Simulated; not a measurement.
# SiC (P6_3mc): Cl_C, q = −1, part 2 of 2

One charge state (−1) of a substitutional impurity in SiC (P6_3mc), run in a cell of 108 host atoms with 1 C taken out and 1 Cl put in.

Plane-wave PAW DFT, r2SCAN; relaxation and single points of a defect supercell at fixed charge in a uniform background.

So far. Step 2 (Relaxing the atoms, r2SCAN): Among the atoms that came to bonding distance: Si51–Si37 2.56 Å (from 3.08); Si51–Si49 2.52 Å (from 3.08); Si51–Si85 2.57 Å (from 3.08).

## (3) Single point

Level of this step: plane-wave PAW DFT, r2SCAN; single point of a charged defect supercell on the structure relaxed with r2SCAN; PAW set soft_1.

Defect states can disperse in a cell of this size, so the energy is taken again at a 2×2×2 shifted mesh, on the relaxed structure. This run also reports how far each state near the gap is spread.

The sampling is now a 2×2×2 shifted mesh.

The input, qm1.point/input.yaml:

```yaml
crystal:
  checkpoint: "../qm1.relax.run"
  host: checkpoint
total_charge: -1
basis:
  ecutwfc: 500
  xc_grid: 2
hamiltonian:
  xc: r2scan
  pseudopotentials: { kind: paw, paw: { folder: soft_1 } }
kpoints:
  mp_grid: { grid: [2, 2, 2], shift: [0.5, 0.5, 0.5] }
scf:
  occupations: { method: fermi_dirac, width: 0.01 }
  max_iter: 60
output:
  forces: true
  eigenvalues: true
  charged_corrections:
    epsilon: [7.09, 7.09, 7.35]
    static_epsilon: [10.43, 10.43, 10.95]
    defect_position: [0.555556, 0.444444, 0.541528]
  eigenstates: { localisation: true }
  populations: true
  band_densities: [{ bands: [v1, v1] }, { bands: [c1, c1] }]
  write_density: true
  write_potential: true
  volumetric_format: npy
  elf: true
checkpoint:
  read: "../qm1.relax.run"
  write: "../qm1.point.run"
  compress: false
  write_wavefunctions: false
  write_every: 100000
```

Launch:

```
$ dft run input.yaml --threads 4 --pin off --max-ram 15073MiB --backend cpu --events-out ev --progress --plain --runs-dir out
```

Numbers of over 12 decimals in the logs are rounded to 6 here.

The program printed:

```text
[...]
crystal.checkpoint: the structure is that of <dir>, a `relax` run, at its step 15: its result, under r2scan at a charge of -1 e; 108 atoms read, 0 with a starting moment; crystal.structure_sha256 for this input is
[...]
Crystal: 108 atoms, lattice volume = 1116.095 Å³
Basis set: ecut = 500 eV, 28399 PW (Γ), exchange–correlation on 144×144×240 points (8 copies of the dense FFT grid, shifted against one another)
Bands: 326, of which v1, the nominal top of the filled ones, is band 218 counted from 1 (217 counted from 0)
Symmetry: 1 space group operations
[...]
k-points: 4 of 8 (time reversal used)
[...]
SCF iter   7: F=-48944.994855 eV  HF=-48944.994855 eV  |F-HF|=2.31e-8  |Δ(HF+E_count)|=   1.22e-7  Δρ=1.72e-6  dr2=5.27e-8  dr2_τ=2.98e-9  ethr=2.29e-11  ⟨swp⟩=17.2  Hψ=10846  notcnv=0
SCF 1 converged in 7 iterations: F = -48944.994855 eV  dr2 = 5.27e-8
[...]
SCF converged after 7 iterations
Free energy (F): -48944.994855 eV
[...]
Internal energy: -48944.994842 eV  (E = F + TS)
E sigma→0 (E₀):  -48944.994848 eV
Entropy (-TS):   -0.000013 eV (-0.000 meV/atom)
Fermi energy:    11.950911 eV
[...]
--- Forces (eV/Å), atoms counted from 1 ---
  atom   1  Si     0.01933088     0.01954310     0.07169785
  atom   2  Si    -0.02371890    -0.00504736     0.06193466
  [... 8 atoms left out ...]
  atom  11  C     -0.09168470     0.11325732    -0.09605611
  [... 35 atoms left out ...]
  atom  47  C      0.07113330    -0.02573105    -0.06767256
  [... 3 atoms left out ...]
  atom  51  Si     0.03103381     0.01466372     0.29572811
  [... 1 atom left out ...]
  atom  53  Si     0.01668566    -0.02187767     0.03924697
  [... 5 atoms left out ...]
  atom  59  Cl     0.10200382    -0.05599695     0.02747750
  [... 29 atoms left out ...]
  atom  89  Si     0.10384670    -0.13637408    -0.01423152
  [... 5 atoms left out ...]
  atom  95  C      0.10196032    -0.04247322    -0.14935660
  [... 5 atoms left out ...]
  atom 101  Si     0.02762283     0.00233536     0.02180515
  [... 2 atoms left out ...]
  atom 104  C      0.05320679    -0.03960209    -0.02968722
  [... 2 atoms left out ...]
  atom 107  C     -0.16348965     0.01845540    -0.09503609
  [... 1 atom left out ...]
  max |Σ_I F_I| component: 3.72e-2 eV/Å
[...]
F Makov-Payne    = n/a  (the rows are of the electrons' constant alone; dft place-levels tells what screens the charge)
[...]
--- Band table (eV) ---
[...]
[... further k-points left out ...]
--- Löwdin populations: 108 sites ---
  site symbol       q [e]
     0     Si      2.9375
     1     Si      2.9410
  [... 8 atoms left out ...]
    10      C      4.9828
  [... 35 atoms left out ...]
    46      C      4.9936
  [... 3 atoms left out ...]
    50     Si      3.2392
  [... 1 atom left out ...]
    52     Si      2.9525
  [... 5 atoms left out ...]
    58     Cl      6.9733
  [... 29 atoms left out ...]
    88     Si      3.3046
  [... 5 atoms left out ...]
    94      C      4.9942
  [... 5 atoms left out ...]
   100     Si      2.9527
  [... 2 atoms left out ...]
   103      C      4.9892
  [... 2 atoms left out ...]
   106      C      4.9829
  [... 1 atom left out ...]
  spilling = 0.011054 (of n_electrons = 436.000000)
--- Band densities, each state counted as filled ---
  window                                       electrons  max residual (eV)  cut levels
  bands: [v1, v1]                               2.000000             3.0e-9           0
  bands: [c1, c1]                               2.000000             9.5e-5           0
```

It took 84 s on 4 threads of Intel Xeon 6975P-C (Granite Rapids), shared host; peak memory 8 GiB; 5.3 min of CPU time.

Under r2SCAN at a 2×2×2 shifted mesh the largest force component on this structure is 0.30 eV/Å, so it isn't at rest in these settings.

States next to the filling edge at the first k-point, on the run's own zero (eigenstates.tsv). The participation number counts the atoms that a state is spread over, of 108; bands count from 0.

```
spin  band  energy (eV)  occupation  participation  largest share on  share
both   212        8.928        2.00           74.9              C103   0.03
both   213        8.996        2.00           69.5               C21   0.03
both   214        9.092        2.00           67.1               C43   0.04
both   215        9.197        2.00           62.3               C67   0.04
both   216       11.296        2.00           23.4              Si89   0.15
both   217       11.846        2.00           32.2              Si51   0.11
both   218       12.335        0.00           66.4              Si88   0.03
both   219       12.371        0.00           67.4              Si64   0.03
both   220       12.748        0.00           65.9             Si101   0.06
both   221       12.813        0.00           86.2              Si53   0.04
both   222       13.117        0.00           69.4              Si53   0.06
```

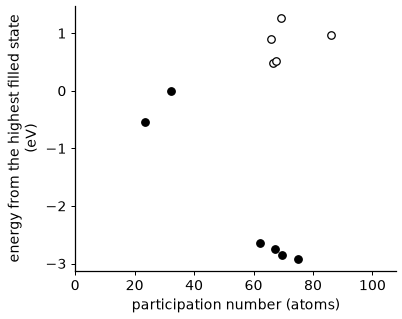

States next to the filling edge at the first k-point: energy against spread. Filled marks are occupied, open marks empty.

Under r2SCAN at the first k-point of a 2×2×2 shifted mesh, the highest filled state is spread over 32 of 108 atoms, and the lowest empty one, 0.49 eV above it, is spread over 66 of 108 atoms.

Löwdin populations of the atoms near the centre, and their excess over far atoms of the same element, which can also hold differences between inequivalent host sites (the log counts sites from 0):

```
 atom  distance from the centre (Å)  electrons  excess
 Cl59                          0.03      6.973       -
Si101                          2.21      2.953   0.005
 Si53                          2.21      2.952   0.005
 Si51                          2.57      3.239   0.292
 Si89                          2.60      3.305   0.357
  C95                          3.09      4.994   0.008
  C11                          3.09      4.983  -0.003
  C47                          3.09      4.994   0.007
```

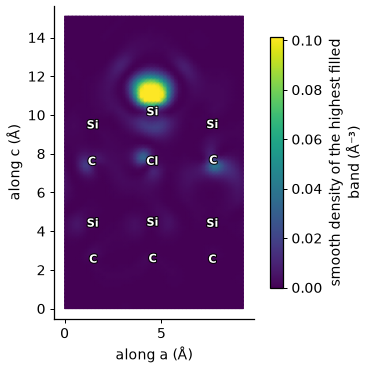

Smooth density of the highest filled band in the ac plane at fractional y = 0.444, through the centre, with atoms of Si and C and Cl within 0.45 Å of it.

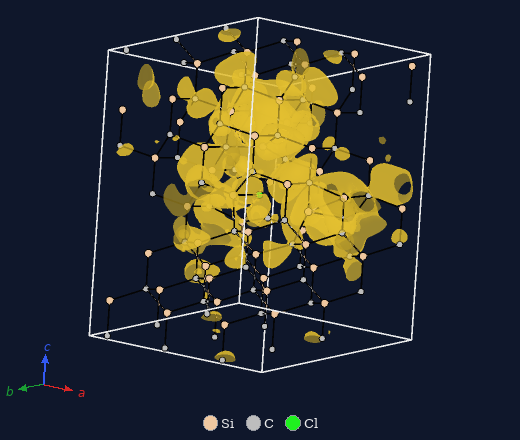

Surface of smooth density of the highest filled band = 0.0027 Å⁻³, which holds about 70 % of the integral of its size. Bonds to atoms that aren't drawn are left out.

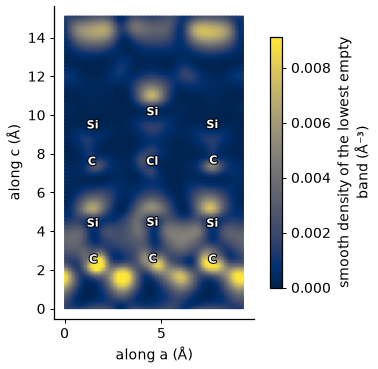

Smooth density of the lowest empty band in the ac plane at fractional y = 0.444, through the centre, with atoms of Si and C and Cl within 0.45 Å of it.

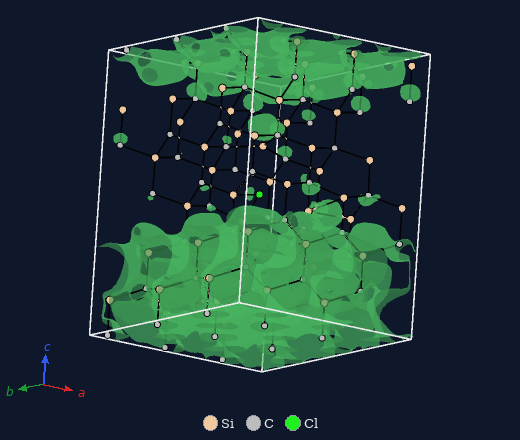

Surface of smooth density of the lowest empty band = 0.0025 Å⁻³, which holds about 70 % of the integral of its size. Bonds to atoms that aren't drawn are left out.

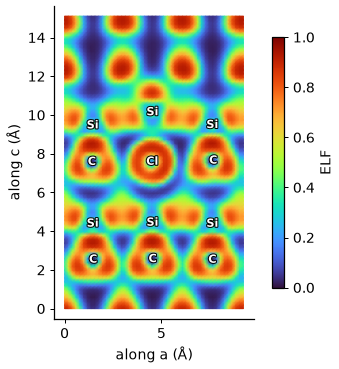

ELF in the ac plane at fractional y = 0.444, through the centre, with atoms of Si and C and Cl within 0.45 Å of it. It is the smooth field of the valence electrons, not physical close to the nuclei.

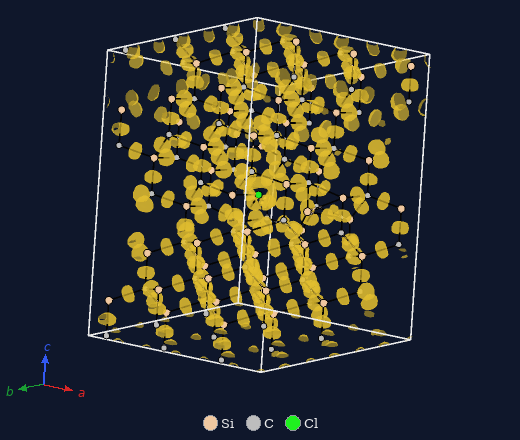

Surface of ELF = 0.85. Bonds to atoms that aren't drawn are left out.

From the caveats of place-levels on the r2SCAN run of this state at a 2×2×2 shifted mesh, each cut to its opening words:

- charge −1: it parts from the run at its places by a charge that spreads by about 1.8 Å along one vector (1.4 Å or more is wide), by the spins about the atoms, where the [...]
- charge −1: a band-filling correction moves a carrier to the host's band edge, which changes its energy by -0.000 eV
- charge −1: its alignment with the host at atomic sites is doubtful: the mean over the far sites moves by -0.0768 eV from their farther parts to their nearer, more than [...]
- charge −1: the host's ions (past the first shell or, of a walk that freed a part, those that it held) aren't shown at rest: they stand up to 0.132 Å off their sites, 1.95 [...]
- charge −1: its sublattices stand up to 0.0316 Å off the host's, which by the two runs' forces adds about +0.02 eV to its energy against the host's, and moves the band [...]

## (4) Summary of results

* charge: −1
* total moment: none, the run has no spin polarisation
* energy gained in the first finished relaxation of this state as set up: 10.15 eV, from the randomly displaced start
* largest displacement from the ideal sites: 0.71 Å
* neighbours of Cl59: Si 2.20, Si 2.20, Si 2.56, Si 2.63, C 3.09, C 3.09, C 3.10, C 3.10, C 3.11, C 3.11, C 3.12, C 3.12, C 3.12, C 3.13 Å
* move of Cl59 off its site: 0.03 Å
* highest filled state at the first k-point: spread over 32 of 108 atoms
* lowest empty state at the first k-point: 0.49 eV above it, spread over 66 of 108 atoms

**Reading.** At charge −1 the cell relaxes by 10.15 eV from its start (a figure that depends in part on that start) in its first finished relaxation; after the last one (r2SCAN) atoms stand up to 0.71 Å from the ideal sites; at the first k-point the highest filled state is spread over 32 of 108 atoms and the lowest empty one lies 0.49 eV above it. place-levels (r2SCAN) holds charge −1 at 0 μB (lowest) and 2 μB (0.22 eV over the lowest), and puts (0/−1) at 2.53 eV (with band filling) above the valence top, with a gap of 2.37 eV. The energy fell by 10.149 eV from the randomly displaced start; against the sites as typed, Si89 ends farthest off, by 0.71 Å, once the mean shift is taken out. Against a neutral run at the same places, place-levels reads the difference in charge as wide (1.75 Å where it is widest against the cell, wide from 1.39 Å); the carrier so read can be that of either run. Limits: r2SCAN makes the gap too small and tends to spread out bound carriers; force components of up to 0.30 eV/Å remain in a run at the final settings.

[Logs are printed without paths, hosts, clocks, repeated set-up lines and the standing remarks that a program may print on its own settings, such as how far it seeks lower states.]

[Hosts, paths, dates, database ids (printed as entryN), source tags and the programs' standing remarks are cut or masked in the printed files.]

[A defect's name tells the site on which it was built; relaxed atoms can leave that site.]

[For some hosts the program warned that the k-mesh of the response run may be too coarse for force constants and the static dielectric constant; such warnings are not shown here.]
